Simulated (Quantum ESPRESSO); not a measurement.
# Structure of LaSi₂

LaSi₂, tetragonal, space group I4₁/amd (No. 141), with a = 4.272 Å and c = 13.821 Å. The picture shows the structure after relaxing cell and atoms with PBEsol in Quantum ESPRESSO.

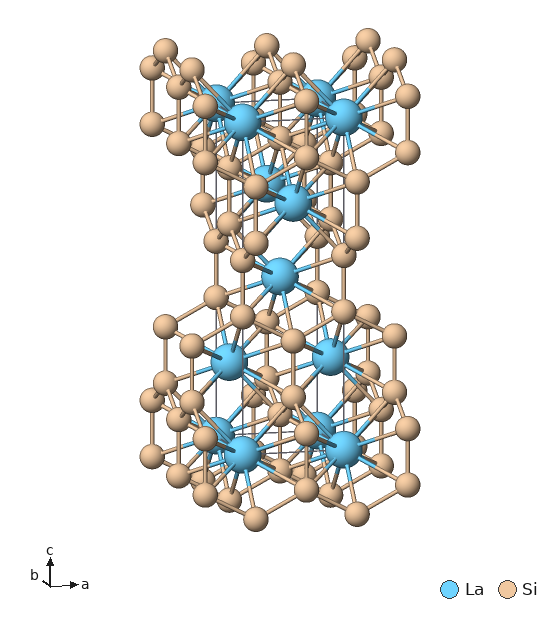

Thin lines mark the conventional cell. Atoms beyond the cell are drawn where they complete the neighbours of those inside.

## Read from the plot

1. How many Si atoms surround each La, and how far away?
2. And seen from Si: to which atoms is it bound?

## Answers

1. Twelve Si, 3.13–3.24 Å away.
2. To six La and three Si.

Run time: 5.4 min on 8 MPI ranks of Arm Neoverse V2, shared host (Quantum ESPRESSO's pw.x, cell relaxation, PBEsol, LaSi2, 6 atoms, k-mesh 8×8×8, cutoff 612.3 eV).

[This study's Quantum ESPRESSO runs used version 7.5.]
